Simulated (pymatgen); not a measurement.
# Ti₉Se₂ seen with X-rays and with neutrons

Ti₉Se₂, orthorhombic, space group Pbam (No. 55); a = 6.801 Å, b = 15.405 Å and c = 3.480 Å (computed by DFT). The two patterns below are simulations from the same structure, for Cu Kα₁ radiation (1.5406 Å) and neutrons of 1.594 Å (without magnetic scattering). The axis d doesn’t depend on the wavelength, so lines of the same planes stand at the same place.

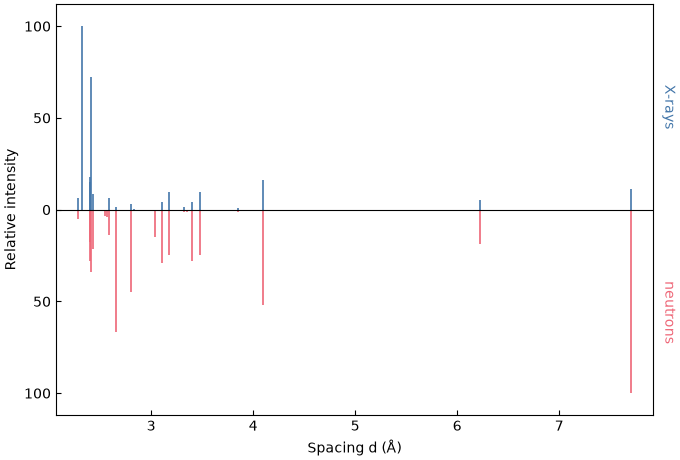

In the range that both cover, (221) (d = 2.319 Å) is the strongest line with X-rays and (020) (d = 7.702 Å) with neutrons. (020) goes from 11 % with X-rays to 100 % with neutrons. (141) goes from 72 % with X-rays to 34 % with neutrons. X-rays scatter from electrons, so Se with 34 of them outweighs Ti with 22, and the atoms' scattering falls off towards small d. Neutrons scatter from nuclei, without such a fall-off, and with scattering lengths that have nothing to do with the number of electrons: 8.0 fm for Se and −3.4 fm for Ti. The negative sign of Ti means a phase opposite to that of the other nuclei. The X-ray pattern was computed with B factors of 1.1 to 1.6 Å², the neutron pattern with the atoms at rest. Both patterns are scaled to their strongest line in the range shown, and some weak lines are left out. The run says nothing on whether this crystal structure is the stable one.

Run times and hardware (pymatgen, Ti9Se2), all on 1 thread of Arm Neoverse V1, shared host:

| run | wall time |
| --- | --- |
| X-ray powder pattern | 1.5 s |
| neutron powder pattern | 1.6 s |
